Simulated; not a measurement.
# CH3B (singlet): one geometry, many settings

Aim: run CH3B (singlet) at one geometry under a spread of methods and options, and see what each costs and gives.

Computed with an electronic-structure code, Gaussian basis. Level: the settings change from run to run.

22 further runs of the same task are left out: 1 for a mislabelled method, 6 that didn't finish, 15 set aside as unsound or not needed.

## (1) The system

The geometry is a PBE0/def2-TZVP stationary point (not a proven minimum) of the parent state, kept for this charge and spin.

5 atoms, charge 0, spin multiplicity 1.

Atoms are counted from 1 here; the program's logs count them from 0.

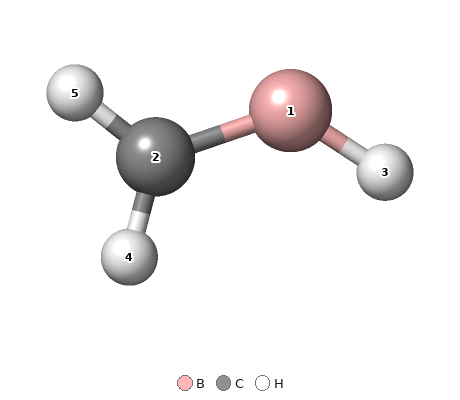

The geometry (boron pink, carbon grey, hydrogen white); atoms are numbered from 1 in the order of the file.

## (2) CISDTQ/STO-3G

Contents of in.yaml:

```yaml
crystal:
  periodic: [false, false, false]
  atoms:
    - {symbol: B, position_ang: [0.000000, -0.166725, 0.821814]}
    - {symbol: C, position_ang: [0.000000, 0.069000, -0.670687]}
    - {symbol: H, position_ang: [0.000000, 0.643783, 1.698084]}
    - {symbol: H, position_ang: [0.000000, 1.062299, -1.123373]}
    - {symbol: H, position_ang: [0.000000, -0.740028, -1.397397]}
basis:
  gaussian: {orbitals: STO-3G}
correlation: {active_space: {ras: {orbitals: [5, 0, 6], electrons: 10, max_holes: 4, max_particles: 4}, fixed_orbitals: true}}
output: {forces: true}
```

The run is started by

```console
dft run in.yaml --threads 1 --pin off --events-out ev --progress --plain --max-ram 2393MiB
```

Log:

```text
Functional definition: HF
  name "HF"
  cite "Fock, Z. Phys. 61, 126 (1930) doi:10.1007/BF01340294"
  parent pbe
  exchange = exact_x
  correlation = 0
167 factors; integrals over basis functions are off by at most 1.1e-4 eV
mean field evaluation 1: about -1721.7632 eV, gradient 2.0e1 eV
mean field evaluation 2: about -1721.7793 eV, gradient 2.0e1 eV
mean field evaluation 4: about -1723.4145 eV, gradient 2.1e0 eV
mean field evaluation 8: about -1723.4557 eV, gradient 5.1e-2 eV
a density is far from that of the atoms, so the factors are made again for it
175 factors; integrals over basis functions are off by at most 1.6e-5 eV
mean field evaluation 16: about -1723.4557 eV, gradient 1.2e-1 eV
mean field evaluation 32: about -1723.4557 eV, gradient 1.0e-6 eV
mean field -1723.45574858 eV, -63.3358305602 hartree, gradient 7.4e-7 eV, S^2 0.000000; 1 other end points of the search recorded, 0 dependent functions left out
reference -1723.45574858 eV, -63.3358305602 hartree; 7, 7 occupied and 6, 6 virtual orbitals, 175 factors
state -1727.66917226 eV, -63.4906710245 hartree
the calculation of the forces begins
Total energy: -1727.66917226 eV, -63.4906710245 hartree
Atom 0 at     0.000000    -0.166725     0.821814 Å, force    -0.000000     4.557849    -5.444576 eV/Å
Atom 1 at     0.000000     0.069000    -0.670687 Å, force    -0.000000    -3.188981     4.699939 eV/Å
Atom 2 at     0.000000     0.643783     1.698084 Å, force     0.000000    -1.664173     1.089157 eV/Å
Atom 3 at     0.000000     1.062299    -1.123373 Å, force    -0.000000     0.786034     0.373496 eV/Å
Atom 4 at     0.000000    -0.740028    -1.397397 Å, force     0.000000    -0.490729    -0.718016 eV/Å
Dipole moment:    -0.000000    -0.176339     0.117140 e Å
```

Run time: 1.6 s. Hardware: 1 thread of AMD EPYC, shared host.

From the report: 22,935 determinants.

## (3) MP2 on RHF/6-31++G**

in.yaml: that of step 2 with these lines changed.

```diff
@@ -9,4 +9,6 @@
 basis:
-  gaussian: {orbitals: STO-3G}
-correlation: {active_space: {ras: {orbitals: [5, 0, 6], electrons: 10, max_holes: 4, max_particles: 4}, fixed_orbitals: true}}
-output: {forces: true}
+  gaussian: {orbitals: "6-31++G**"}
+magnetization: {spin_polarized: false}
+hamiltonian: {pseudopotentials: {relativity: scalar}}
+correlation: {method: mp2, electrons: outside_noble_gas}
+scf: {lower_state_search: off}
```

Same command.

Log:

```text
Functional definition: HF
  name "HF"
  cite "Fock, Z. Phys. 61, 126 (1930) doi:10.1007/BF01340294"
  parent pbe
  exchange = exact_x
  correlation = 0
these checks for a lower state are left out or cut short: stability, starts, cluster_reference, orbital_swaps, neighbouring_geometries, increment
507 factors; integrals over basis functions are off by at most 1.3e-3 eV
mean field evaluation 1: about -1743.2294 eV, gradient 3.5e1 eV
mean field evaluation 2: about -1743.2315 eV, gradient 3.5e1 eV
mean field evaluation 4: about -1746.7926 eV, gradient 2.9e0 eV
mean field evaluation 8: about -1746.8762 eV, gradient 1.4e-1 eV
mean field -1746.87637940 eV, -64.1965228675 hartree, gradient 1.4e-6 eV, S^2 0.000000; 0 other end points of the search recorded, 0 dependent functions left out
2 core orbitals not correlated: weight in the atoms' cores, before any rotation towards them, 1.000 or more for the frozen orbitals, at most 0.000 for the correlated occupied ones
reference -1746.87637940 eV, -64.1965228675 hartree; 5, 5 occupied and 49, 49 virtual orbitals, 507 factors
second order -6.06115434 eV of doubles, -0.00000000 eV of singles
Total energy: -1752.93753374 eV, -64.4192661811 hartree
Relativity: scalar
Checks for a lower state left out: stability, starts, cluster_reference, orbital_swaps, neighbouring_geometries, increment
```

Wall time 1 s (1 thread of AMD EPYC, shared host).

## (4) HF/cc-pVDZ

in.yaml: that of step 3 with these lines changed.

```diff
@@ -9,6 +9,6 @@
 basis:
-  gaussian: {orbitals: "6-31++G**"}
+  gaussian: {orbitals: cc-pVDZ}
 magnetization: {spin_polarized: false}
-hamiltonian: {pseudopotentials: {relativity: scalar}}
-correlation: {method: mp2, electrons: outside_noble_gas}
-scf: {lower_state_search: off}
+hamiltonian: {xc: hf}
+accuracy: high
+output: {orbitals: {seedname: orbitals}}
```

The command is unchanged.

Log:

```text
Functional definition: HF
  name "HF"
  cite "Fock, Z. Phys. 61, 126 (1930) doi:10.1007/BF01340294"
  parent pbe
  exchange = exact_x
  correlation = 0
950 factors; integrals over basis functions are off by at most 3.0e-9 eV
mean field evaluation 1: about -1743.5707 eV, gradient 2.8e1 eV
mean field evaluation 2: about -1743.5716 eV, gradient 2.8e1 eV
mean field evaluation 4: about -1746.2043 eV, gradient 2.7e0 eV
mean field evaluation 8: about -1746.2806 eV, gradient 1.2e-1 eV
mean field -1746.28070466 eV, -64.1746322247 hartree, gradient 5.6e-8 eV, S^2 0.000000; 0 other end points of the search recorded, 0 dependent functions left out
reference -1746.28070466 eV, -64.1746322247 hartree; 7, 7 occupied and 36, 36 virtual orbitals, 950 factors
Total energy: -1746.28070466 eV, -64.1746322247 hartree
```

Run time: 1.5 s. Hardware: 1 thread of AMD EPYC, shared host.

## (5) HF/def2-SVPD

in.yaml: that of step 4 with these lines changed.

```diff
@@ -9,6 +9,5 @@
 basis:
-  gaussian: {orbitals: cc-pVDZ}
+  gaussian: {orbitals: def2-SVPD, fitting: {mean_field: def2-universal-jkfit}}
 magnetization: {spin_polarized: false}
 hamiltonian: {xc: hf}
-accuracy: high
 output: {orbitals: {seedname: orbitals}}
```

The command is unchanged.

Log:

```text
Functional definition: HF
  name "HF"
  cite "Fock, Z. Phys. 61, 126 (1930) doi:10.1007/BF01340294"
  parent pbe
  exchange = exact_x
  correlation = 0
204 factors; integrals over basis functions are off by at most 2.6e-1 eV
mean field evaluation 1: about -1742.1818 eV, gradient 2.8e1 eV
mean field evaluation 2: about -1743.9889 eV, gradient 1.8e1 eV
mean field evaluation 4: about -1744.9087 eV, gradient 9.7e-1 eV
mean field evaluation 8: about -1744.9195 eV, gradient 1.4e-5 eV
mean field -1744.91954428 eV, -64.1246105035 hartree, gradient 1.4e-5 eV, S^2 0.000000; 0 other end points of the search recorded, 0 dependent functions left out
reference -1744.91954428 eV, -64.1246105035 hartree; 7, 7 occupied and 57, 57 virtual orbitals, 204 factors
Total energy: -1744.91954428 eV, -64.1246105035 hartree
```

It took 0.61 s on 1 thread of AMD EPYC, shared host.

## (6) CASSCF(2,4)/cc-pVDZ

in.yaml: that of step 5 with these lines changed.

```diff
@@ -9,5 +9,3 @@
 basis:
-  gaussian: {orbitals: def2-SVPD, fitting: {mean_field: def2-universal-jkfit}}
-magnetization: {spin_polarized: false}
-hamiltonian: {xc: hf}
-output: {orbitals: {seedname: orbitals}}
+  gaussian: {orbitals: cc-pVDZ}
+correlation: {active_space: {window: {electrons: 2, orbitals: 4}}}
```

The command is unchanged.

Log:

```text
Functional definition: HF
  name "HF"
  cite "Fock, Z. Phys. 61, 126 (1930) doi:10.1007/BF01340294"
  parent pbe
  exchange = exact_x
  correlation = 0
393 factors; integrals over basis functions are off by at most 1.1e-3 eV
mean field evaluation 1: about -1743.5707 eV, gradient 2.8e1 eV
mean field evaluation 2: about -1743.5716 eV, gradient 2.8e1 eV
mean field evaluation 4: about -1746.2043 eV, gradient 2.7e0 eV
mean field evaluation 8: about -1746.2806 eV, gradient 1.2e-1 eV
mean field -1746.28069186 eV, -64.1746317544 hartree, gradient 5.6e-7 eV, S^2 0.000000; 0 other end points of the search recorded, 0 dependent functions left out
reference -1746.28069186 eV, -64.1746317544 hartree; 7, 7 occupied and 36, 36 virtual orbitals, 393 factors
state -1747.13210062 eV, -64.2059204493 hartree
Total energy: -1747.13210062 eV, -64.2059204493 hartree
```

Wall time 7.5 s (1 thread of AMD EPYC, shared host).

From the report: 16 determinants; active occupations 1.90, 0.10, 0.00, 0.00.

## (7) MP2 on RHF/cc-pVDZ

in.yaml: that of step 6 with these lines changed.

```diff
@@ -10,2 +10,4 @@
   gaussian: {orbitals: cc-pVDZ}
-correlation: {active_space: {window: {electrons: 2, orbitals: 4}}}
+magnetization: {spin_polarized: false}
+correlation: {method: mp2, electrons: outside_noble_gas}
+accuracy: high
```

Same command.

Log:

```text
Functional definition: HF
  name "HF"
  cite "Fock, Z. Phys. 61, 126 (1930) doi:10.1007/BF01340294"
  parent pbe
  exchange = exact_x
  correlation = 0
950 factors; integrals over basis functions are off by at most 3.0e-9 eV
mean field evaluation 1: about -1743.5707 eV, gradient 2.8e1 eV
mean field evaluation 2: about -1743.5716 eV, gradient 2.8e1 eV
mean field evaluation 4: about -1746.2043 eV, gradient 2.7e0 eV
mean field evaluation 8: about -1746.2806 eV, gradient 1.2e-1 eV
mean field -1746.28070466 eV, -64.1746322247 hartree, gradient 5.6e-8 eV, S^2 0.000000; 0 other end points of the search recorded, 0 dependent functions left out; unrestricted orbitals would lower it
mean field evaluation 16: about -1746.3546 eV, gradient 6.6e-1 eV
2 core orbitals not correlated: weight in the atoms' cores, before any rotation towards them, 1.000 or more for the frozen orbitals, at most 0.000 for the correlated occupied ones
reference -1746.28070466 eV, -64.1746322247 hartree; 5, 5 occupied and 36, 36 virtual orbitals, 950 factors
second order -5.98091100 eV of doubles, -0.00000000 eV of singles
Total energy: -1752.26161567 eV, -64.3944266501 hartree
```

Wall time 1.7 s (1 thread of AMD EPYC, shared host).

## (8) The runs in one table

```csv
level,correlated,functions,energy (eV),time
CISDTQ/STO-3G,outside noble gas,13,-1727.6692,1.6 s
MP2 on RHF/6-31++G** (relativity set),outside noble gas,56,-1752.9375,1 s
HF/cc-pVDZ,,43,-1746.2807,1.5 s
HF/def2-SVPD,,64,-1744.9195,0.61 s
"CASSCF(2,4)/cc-pVDZ",,43,-1747.1321,7.5 s
MP2 on RHF/cc-pVDZ,outside noble gas,43,-1752.2616,1.7 s
```

## (9) What came out

```
quantity                       value
    runs                           6
quickest        HF/def2-SVPD, 0.61 s
 slowest  CASSCF(2,4)/cc-pVDZ, 7.5 s
```

Total energies in different bases, with other cores or another treatment of relativity can't be set against each other. CASSCF(2,4)/cc-pVDZ took 12 times as long as HF/def2-SVPD; the jobs differ in more than the method.
